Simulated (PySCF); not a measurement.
**SrAs (quartet): changing the method**

What do other methods print for SrAs (quartet)?

Method: method and basis as typed in the scripts; program: PySCF 2.14.0.

4 further runs of the same task are left out: 4 that didn't finish.

## Step 1: The starting structure

SrAs (quartet): 2 atoms, charge 0, spin multiplicity 4.

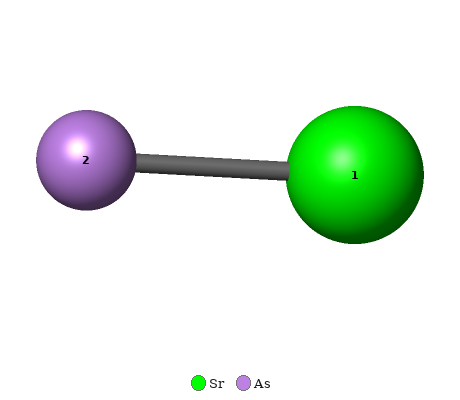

As it starts; strontium green, arsenic purple; atoms are numbered from 1 in the order of the file.

## Step 2: The run that the others are compared with

The input, input.py:

```python
from pyscf import gto, dft
from pyscf.geomopt.geometric_solver import optimize

mol = gto.M(
    atom='Sr 0 0 0; As 0 0 2.885',
    basis='crenbl',
    ecp={'Sr': 'crenbl', 'As': 'crenbl'},
    charge=0,
    spin=3,
    verbose=4,
)
mf = dft.UKS(mol, xc='lc_wpbe')
mf.kernel()
g = mf.nuc_grad_method()
g.grid_response = True
mol_eq = optimize(g.as_scanner(), maxsteps=30)
print('optimised geometry (angstrom)')
print(mol_eq.tostring('raw'))
print('orbital energies (hartree):', [e[max(0, n-3):n+3].round(4) for e, n in zip(mf.mo_energy, mol.nelec)])
```

On the command line:

```console
$ OMP_NUM_THREADS=1 python input.py
```

Output:

```text
PySCF version 2.14.0

[INPUT] verbose = 4
[INPUT] num. atoms = 2
[INPUT] num. electrons = 25
[INPUT] charge = 0
[INPUT] spin (= nelec alpha-beta = 2S) = 3
[INPUT] symmetry False subgroup None
[INPUT] Mole.unit = angstrom
[INPUT] Symbol           X                Y                Z      unit          X                Y                Z       unit  Magmom
[INPUT]  1 Sr     0.000000000000   0.000000000000   0.000000000000 AA    0.000000000000   0.000000000000   0.000000000000 Bohr   0.0
[INPUT]  2 As     0.000000000000   0.000000000000   2.885000000000 AA    0.000000000000   0.000000000000   5.451859869370 Bohr   0.0

nuclear repulsion = 27.513546494974
number of shells = 20
number of NR pGTOs = 52
number of NR cGTOs = 52
basis = crenbl
ecp = {'Sr': 'crenbl', 'As': 'crenbl'}

******** <class 'pyscf.dft.uks.UKS'> ********
method = UKS
initial guess = minao
damping factor = 0
level_shift factor = 0
DIIS = <class 'pyscf.scf.diis.CDIIS'>
diis_start_cycle = 1
diis_space = 8
diis_damp = 0
SCF conv_tol = 1e-09
SCF conv_tol_grad = None
SCF max_cycles = 50
direct_scf = True
direct_scf_tol = 1e-13
number electrons alpha = 14  beta = 11
XC library pyscf.dft.libxc version 7.0.0
    S. Lehtola, C. Steigemann, M. J.T. Oliveira, and M. A.L. Marques.,  SoftwareX 7, 1–5 (2018)
XC functionals = lc_wpbe
    O. A. Vydrov and G. E. Scuseria.,  J. Chem. Phys. 125, 234109 (2006)
radial grids:
    Treutler-Ahlrichs [JCP 102, 346 (1995); DOI:10.1063/1.469408] (M4) radial grids

becke partition: Becke, JCP 88, 2547 (1988); DOI:10.1063/1.454033
pruning grids: <function nwchem_prune>
grids dens level: 3
symmetrized grids: False
atomic radii adjust function: <function treutler_atomic_radii_adjust>
small_rho_cutoff = 0
Set gradient conv threshold to 3.16228e-05
tot grids = 42336
init E= -134.042325146168
[... the frontier-level lines of each cycle are left out ...]

cycle= 1 E= -145.184322833298  delta_E= -11.1  |g|= 0.384  |ddm|= 6.91
cycle= 2 E= -145.210775292971  delta_E= -0.0265  |g|= 0.195  |ddm|= 0.723
cycle= 3 E= -145.216742987075  delta_E= -0.00597  |g|= 0.0315  |ddm|= 0.159
cycle= 4 E= -145.217962804295  delta_E= -0.00122  |g|= 0.0098  |ddm|= 0.135
cycle= 5 E= -145.218556016217  delta_E= -0.000593  |g|= 0.00565  |ddm|= 0.112
cycle= 6 E= -145.218877445811  delta_E= -0.000321  |g|= 0.00209  |ddm|= 0.129
cycle= 7 E= -145.218913078976  delta_E= -3.56e-05  |g|= 0.000932  |ddm|= 0.0353
cycle= 8 E= -145.218921019434  delta_E= -7.94e-06  |g|= 0.000328  |ddm|= 0.0182
cycle= 9 E= -145.218921851911  delta_E= -8.32e-07  |g|= 7.07e-05  |ddm|= 0.00703
cycle= 10 E= -145.218921885277  delta_E= -3.34e-08  |g|= 2.33e-05  |ddm|= 0.00102
cycle= 11 E= -145.218921888145  delta_E= -2.87e-09  |g|= 5.82e-06  |ddm|= 0.000383
cycle= 12 E= -145.218921888292  delta_E= -1.46e-10  |g|= 1.99e-06  |ddm|= 8.77e-05
Extra cycle  E= -145.218921888303  delta_E= -1.11e-11  |g|= 9.7e-07  |ddm|= 2.18e-05
converged SCF energy = -145.218921888303  <S^2> = 3.7636668  2S+1 = 4.0068276
Create scanner for <class 'pyscf.grad.uks.Gradients'>
Create scanner for <class 'pyscf.dft.uks.UKS'>
input.py

Current date and time:

#|     Arguments passed to driver run_optimizer():      |#
logIni                    <dir>
maxiter                   30
----------------------------------------------------------
Custom engine selected.
Bonds will be generated from interatomic distances less than 1.20 times sum of covalent radii
6 internal coordinates being used (instead of 6 Cartesians)
Internal coordinate system (atoms numbered from 1):
Distance 1-2
Translation-X 1-2
Translation-Y 1-2
Translation-Z 1-2
Rotation-A 1-2
Rotation-B 1-2
Rotation-C 1-2
> ===== Optimization Info: ====
> Job type: Energy minimization
> Maximum number of optimization cycles: 30
> Initial / maximum trust radius (Angstrom): 0.100 / 0.300
> Convergence Criteria:
> Will converge when all 5 criteria are reached:
>  |Delta-E| < 1.00e-06
>  RMS-Grad  < 3.00e-04
>  Max-Grad  < 4.50e-04
>  RMS-Disp  < 1.20e-03
>  Max-Disp  < 1.80e-03
> === End Optimization Info ===

Geometry optimization cycle 1
Cartesian coordinates (Angstrom)
 Atom        New coordinates             dX        dY        dZ
  Sr   0.000000   0.000000   0.000000    0.000000  0.000000  0.000000
  As   0.000000   0.000000   2.885000    0.000000  0.000000  0.000000

WARN: Mole.unit (angstrom) is changed to Bohr

New geometry
   1 Sr     0.000000000000   0.000000000000   0.000000000000 AA    0.000000000000   0.000000000000   0.000000000000 Bohr
   2 As     0.000000000000   0.000000000000   2.885000000000 AA    0.000000000000   0.000000000000   5.451859869370 Bohr

******** <class 'pyscf.scf.hf.UKS_Scanner'> ********
method = UKS_Scanner
initial guess = minao
damping factor = 0
level_shift factor = 0
DIIS = <class 'pyscf.scf.diis.CDIIS'>
diis_start_cycle = 1
diis_space = 8
diis_damp = 0
SCF conv_tol = 1e-09
SCF conv_tol_grad = None
SCF max_cycles = 50
direct_scf = True
direct_scf_tol = 1e-13
number electrons alpha = 14  beta = 11
XC library pyscf.dft.libxc version 7.0.0
    S. Lehtola, C. Steigemann, M. J.T. Oliveira, and M. A.L. Marques.,  SoftwareX 7, 1–5 (2018)
XC functionals = lc_wpbe
    O. A. Vydrov and G. E. Scuseria.,  J. Chem. Phys. 125, 234109 (2006)
radial grids:
    Treutler-Ahlrichs [JCP 102, 346 (1995); DOI:10.1063/1.469408] (M4) radial grids

becke partition: Becke, JCP 88, 2547 (1988); DOI:10.1063/1.454033
pruning grids: <function nwchem_prune>
grids dens level: 3
symmetrized grids: False
atomic radii adjust function: <function treutler_atomic_radii_adjust>
small_rho_cutoff = 0
Set gradient conv threshold to 3.16228e-05
tot grids = 42336
init E= -145.218921888303
cycle= 1 E= -145.218921888306  delta_E= -3.3e-12  |g|= 5.55e-07  |ddm|= 1.18e-05
Extra cycle  E= -145.218921888307  delta_E= -1.14e-12  |g|= 3.37e-07  |ddm|= 6.66e-06
converged SCF energy = -145.218921888307  <S^2> = 3.7636668  2S+1 = 4.0068276

******** <class 'pyscf.grad.rhf.Gradients_Scanner'> for <class 'pyscf.scf.hf.UKS_Scanner'> ********
unit = Eh/Bohr
grid_response = True
--------------- UKS_Scanner gradients ---------------
         x                y                z
0 Sr     0.0000000000    -0.0000000000     0.0443313142
1 As    -0.0000000000     0.0000000000    -0.0443313142
----------------------------------------------
cycle 1: E = -145.218921888  dE = -145.219  norm(grad) = 0.0626939
Step    0 : Gradient = 4.433e-02/4.433e-02 (rms/max) Energy = -145.2189218883
Hessian Eigenvalues: 4.47520e-02 5.00000e-02 5.00000e-02 ... 5.00000e-02 5.00000e-02 5.00000e-02

Geometry optimization cycle 2
Cartesian coordinates (Angstrom)
 Atom        New coordinates             dX        dY        dZ
  Sr  -0.000000   0.000000  -0.100000   -0.000000  0.000000 -0.100000
[... 217 lines left out ...]
radial grids:
    Treutler-Ahlrichs [JCP 102, 346 (1995); DOI:10.1063/1.469408] (M4) radial grids

becke partition: Becke, JCP 88, 2547 (1988); DOI:10.1063/1.454033
pruning grids: <function nwchem_prune>
grids dens level: 3
symmetrized grids: False
atomic radii adjust function: <function treutler_atomic_radii_adjust>
small_rho_cutoff = 0
Set gradient conv threshold to 3.16228e-05
tot grids = 42336
init E= -145.232794240661
cycle= 1 E= -145.23342597473  delta_E= -0.000632  |g|= 0.00106  |ddm|= 0.0107
cycle= 2 E= -145.233427407592  delta_E= -1.43e-06  |g|= 0.000411  |ddm|= 0.00416
cycle= 3 E= -145.23342770208  delta_E= -2.94e-07  |g|= 0.000245  |ddm|= 0.00173
cycle= 4 E= -145.233428173168  delta_E= -4.71e-07  |g|= 0.000148  |ddm|= 0.00265
cycle= 5 E= -145.233428367033  delta_E= -1.94e-07  |g|= 8.63e-05  |ddm|= 0.00212
cycle= 6 E= -145.233428427568  delta_E= -6.05e-08  |g|= 3.05e-05  |ddm|= 0.00176
cycle= 7 E= -145.233428437135  delta_E= -9.57e-09  |g|= 4.34e-06  |ddm|= 0.000849
cycle= 8 E= -145.233428437247  delta_E= -1.12e-10  |g|= 1.29e-06  |ddm|= 6.84e-05
Extra cycle  E= -145.233428437255  delta_E= -7.67e-12  |g|= 6.98e-07  |ddm|= 1.13e-05
converged SCF energy = -145.233428437255  <S^2> = 3.7835719  2S+1 = 4.0167509

******** <class 'pyscf.grad.rhf.Gradients_Scanner'> for <class 'pyscf.scf.hf.UKS_Scanner'> ********
unit = Eh/Bohr
grid_response = True
--------------- UKS_Scanner gradients ---------------
         x                y                z
0 Sr     0.0000000000    -0.0000000000     0.0002148139
1 As    -0.0000000000     0.0000000000    -0.0002148139
----------------------------------------------
cycle 5: E = -145.233428437  dE = -3.85463e-05  norm(grad) = 0.000303793
Step    4 : Displace = 1.188e-02/1.188e-02 (rms/max) Trust = 2.828e-01 (+) Grad = 2.148e-04/2.148e-04 (rms/max) E (change) = -145.2334284373 (-3.855e-05) Quality = 1.110
Hessian Eigenvalues: 2.96769e-02 5.00000e-02 5.00000e-02 ... 5.00000e-02 5.00000e-02 5.00000e-02

Geometry optimization cycle 6
Cartesian coordinates (Angstrom)
 Atom        New coordinates             dX        dY        dZ
  Sr  -0.000000  -0.000000  -0.213332   -0.000000  0.000000 -0.001915
  As   0.000000   0.000000   3.098332    0.000000 -0.000000  0.001915
New geometry
   1 Sr    -0.000000000000  -0.000000000000  -0.213331731504 AA   -0.000000000000  -0.000000000000  -0.403138546221 Bohr
   2 As     0.000000000000   0.000000000000   3.098331731498 AA    0.000000000000   0.000000000000   5.854998415580 Bohr

******** <class 'pyscf.scf.hf.UKS_Scanner'> ********
method = UKS_Scanner
initial guess = minao
damping factor = 0
level_shift factor = 0
DIIS = <class 'pyscf.scf.diis.CDIIS'>
diis_start_cycle = 1
diis_space = 8
diis_damp = 0
SCF conv_tol = 1e-09
SCF conv_tol_grad = None
SCF max_cycles = 50
direct_scf = True
direct_scf_tol = 1e-13
number electrons alpha = 14  beta = 11
XC library pyscf.dft.libxc version 7.0.0
    S. Lehtola, C. Steigemann, M. J.T. Oliveira, and M. A.L. Marques.,  SoftwareX 7, 1–5 (2018)
XC functionals = lc_wpbe
    O. A. Vydrov and G. E. Scuseria.,  J. Chem. Phys. 125, 234109 (2006)
radial grids:
    Treutler-Ahlrichs [JCP 102, 346 (1995); DOI:10.1063/1.469408] (M4) radial grids

becke partition: Becke, JCP 88, 2547 (1988); DOI:10.1063/1.454033
pruning grids: <function nwchem_prune>
grids dens level: 3
symmetrized grids: False
atomic radii adjust function: <function treutler_atomic_radii_adjust>
small_rho_cutoff = 0
Set gradient conv threshold to 3.16228e-05
tot grids = 42336
init E= -145.233317864599
cycle= 1 E= -145.233429119634  delta_E= -0.000111  |g|= 0.000171  |ddm|= 0.00169
cycle= 2 E= -145.233429157367  delta_E= -3.77e-08  |g|= 6.68e-05  |ddm|= 0.000667
cycle= 3 E= -145.233429169978  delta_E= -1.26e-08  |g|= 4.03e-05  |ddm|= 0.000284
cycle= 4 E= -145.233429183145  delta_E= -1.32e-08  |g|= 2.4e-05  |ddm|= 0.000447
cycle= 5 E= -145.233429188944  delta_E= -5.8e-09  |g|= 1.36e-05  |ddm|= 0.000369
cycle= 6 E= -145.233429190785  delta_E= -1.84e-09  |g|= 4.87e-06  |ddm|= 0.000274
cycle= 7 E= -145.233429191022  delta_E= -2.37e-10  |g|= 6.78e-07  |ddm|= 0.000135
Extra cycle  E= -145.233429191024  delta_E= -1.93e-12  |g|= 3.56e-07  |ddm|= 5.52e-06
converged SCF energy = -145.233429191024  <S^2> = 3.783891  2S+1 = 4.0169098

******** <class 'pyscf.grad.rhf.Gradients_Scanner'> for <class 'pyscf.scf.hf.UKS_Scanner'> ********
unit = Eh/Bohr
grid_response = True
--------------- UKS_Scanner gradients ---------------
         x                y                z
0 Sr     0.0000000000    -0.0000000000     0.0000093505
1 As    -0.0000000000     0.0000000000    -0.0000093505
----------------------------------------------
cycle 6: E = -145.233429191  dE = -7.53769e-07  norm(grad) = 1.32236e-05
Step    5 : Displace = 1.915e-03/1.915e-03 (rms/max) Trust = 3.000e-01 (+) Grad = 9.350e-06/9.350e-06 (rms/max) E (change) = -145.2334291910 (-7.538e-07) Quality = 0.970
Hessian Eigenvalues: 2.83852e-02 5.00000e-02 5.00000e-02 ... 5.00000e-02 5.00000e-02 5.00000e-02

Geometry optimization cycle 7
Cartesian coordinates (Angstrom)
 Atom        New coordinates             dX        dY        dZ
  Sr  -0.000000   0.000000  -0.213419   -0.000000  0.000000 -0.000087
  As   0.000000  -0.000000   3.098419    0.000000 -0.000000  0.000087
New geometry
   1 Sr    -0.000000000000   0.000000000000  -0.213418890751 AA   -0.000000000000   0.000000000000  -0.403303253329 Bohr
   2 As     0.000000000000  -0.000000000000   3.098418890746 AA    0.000000000000  -0.000000000000   5.855163122688 Bohr

******** <class 'pyscf.scf.hf.UKS_Scanner'> ********
method = UKS_Scanner
initial guess = minao
damping factor = 0
level_shift factor = 0
DIIS = <class 'pyscf.scf.diis.CDIIS'>
diis_start_cycle = 1
diis_space = 8
diis_damp = 0
SCF conv_tol = 1e-09
SCF conv_tol_grad = None
SCF max_cycles = 50
direct_scf = True
direct_scf_tol = 1e-13
number electrons alpha = 14  beta = 11
XC library pyscf.dft.libxc version 7.0.0
    S. Lehtola, C. Steigemann, M. J.T. Oliveira, and M. A.L. Marques.,  SoftwareX 7, 1–5 (2018)
XC functionals = lc_wpbe
    O. A. Vydrov and G. E. Scuseria.,  J. Chem. Phys. 125, 234109 (2006)
radial grids:
    Treutler-Ahlrichs [JCP 102, 346 (1995); DOI:10.1063/1.469408] (M4) radial grids

becke partition: Becke, JCP 88, 2547 (1988); DOI:10.1063/1.454033
pruning grids: <function nwchem_prune>
grids dens level: 3
symmetrized grids: False
atomic radii adjust function: <function treutler_atomic_radii_adjust>
small_rho_cutoff = 0
Set gradient conv threshold to 3.16228e-05
tot grids = 42336
init E= -145.233424058908
cycle= 1 E= -145.233429190203  delta_E= -5.13e-06  |g|= 7.81e-06  |ddm|= 7.66e-05
cycle= 2 E= -145.233429190283  delta_E= -7.98e-11  |g|= 3.08e-06  |ddm|= 3.05e-05
Extra cycle  E= -145.233429190314  delta_E= -3.11e-11  |g|= 1.84e-06  |ddm|= 1.55e-05
converged SCF energy = -145.233429190314  <S^2> = 3.7838995  2S+1 = 4.016914

******** <class 'pyscf.grad.rhf.Gradients_Scanner'> for <class 'pyscf.scf.hf.UKS_Scanner'> ********
unit = Eh/Bohr
grid_response = True
--------------- UKS_Scanner gradients ---------------
         x                y                z
0 Sr     0.0000000000    -0.0000000000    -0.0000005072
1 As    -0.0000000000     0.0000000000     0.0000005072
----------------------------------------------
cycle 7: E = -145.23342919  dE = 7.10202e-10  norm(grad) = 7.17318e-07
Step    6 : Displace = 8.716e-05/8.716e-05 (rms/max) Trust = 3.000e-01 (=) Grad = 5.072e-07/5.072e-07 (rms/max) E (change) = -145.2334291903 (+7.102e-10) Quality = -0.461
Hessian Eigenvalues: 2.83852e-02 5.00000e-02 5.00000e-02 ... 5.00000e-02 5.00000e-02 5.00000e-02
Converged! =D

    #| If this code has benefited your research, please support us by citing: |#
    #| Wang, L.-P.; Song, C.C. (2016) "Geometry optimization made simple with |#
    #| translation and rotation coordinates", J. Chem, Phys. 144, 214108.     |#
    #|                                     |#
optimised geometry (angstrom)
Sr         -0.00000000        0.00000000       -0.21341889
As          0.00000000       -0.00000000        3.09841889
orbital energies (hartree): [array([-0.3117, -0.3086, -0.2138,  0.0035,  0.0035,  0.0333]), array([-1.0525, -0.6006, -0.2554, -0.0248, -0.0084, -0.0084])]
```

Wall time 26 s (1 thread of Arm Neoverse V1, shared host); peak memory 0.33 GiB.

In short: at the starting geometry E(SCF) = -145.218922 Eh, 12 cycles, ⟨S²⟩ = 3.764, optimised bond 3.312 Å in 7 steps; the optimisation lowers the energy by 0.395 eV.

The quartet is typed in the script; nothing here shows that it is the ground state.

Along the way:

```csv
step,energy from step 1 (hartree)
1,0.000000
2,-0.011204
3,-0.013961
4,-0.014468
5,-0.014507
6,-0.014507
7,-0.014507
```

The bond:

```csv
bond,before (Å),after (Å),change (Å)
Sr1–As2,2.885,3.312,+0.427
```

(Continued in part 2 of 3.)
